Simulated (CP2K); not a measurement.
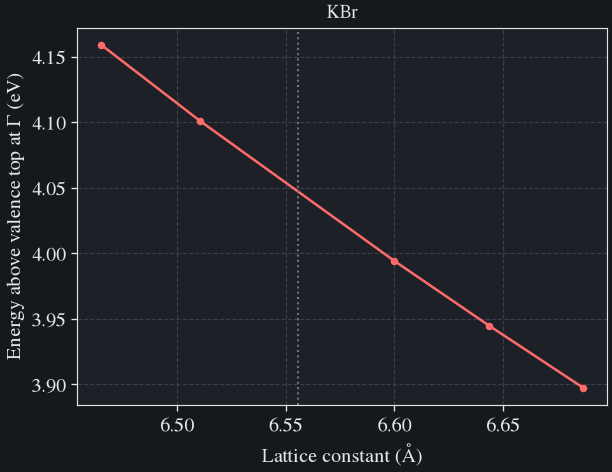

Lowest conduction level at Γ, counted from the valence-band top at Γ. One run is left out (dotted line).

System: rocksalt KBr, space group Fm-3m, 2 atoms in the primitive cell. The cell is scaled uniformly. Computed with CP2K 2026.2: LDA, GTH_POTENTIALS Br GTH-PADE-q7, K GTH-PADE-q9; TZVP-MOLOPT-PBE-GTH basis, no spin polarisation, no spin-orbit coupling, 7×7×7 k mesh.

```
       cell  Γ (eV)
a = 6.465 Å    4.16
a = 6.511 Å    4.10
a = 6.600 Å    3.99
a = 6.644 Å    3.94
a = 6.687 Å    3.90
```

> What does the missing run, at a = 6.556 Å, give?

A fit through the other points against the logarithm of the volume gives 4.05 eV at Γ (a straight line). The run itself gives 4.05 eV, within 0.01 eV of the estimate.

The basis of atomic orbitals isn't converged, which shifts gaps and empty levels. Spin-orbit coupling is left out, which matters for Br. LDA, GGA and most meta-GGA functionals understate gaps.

Run times: 6 timed runs behind this (LDA single point; inputs of 2 atoms) took 12 to 17 s of wall time each (median 15 s), on 2 threads of AMD EPYC 9R14 (Zen 4). Launch command: `OMP_NUM_THREADS=2 cp2k.psmp -i kbr_eos.inp -o kbr_eos.out`. The hosts were shared, so the times are rough.
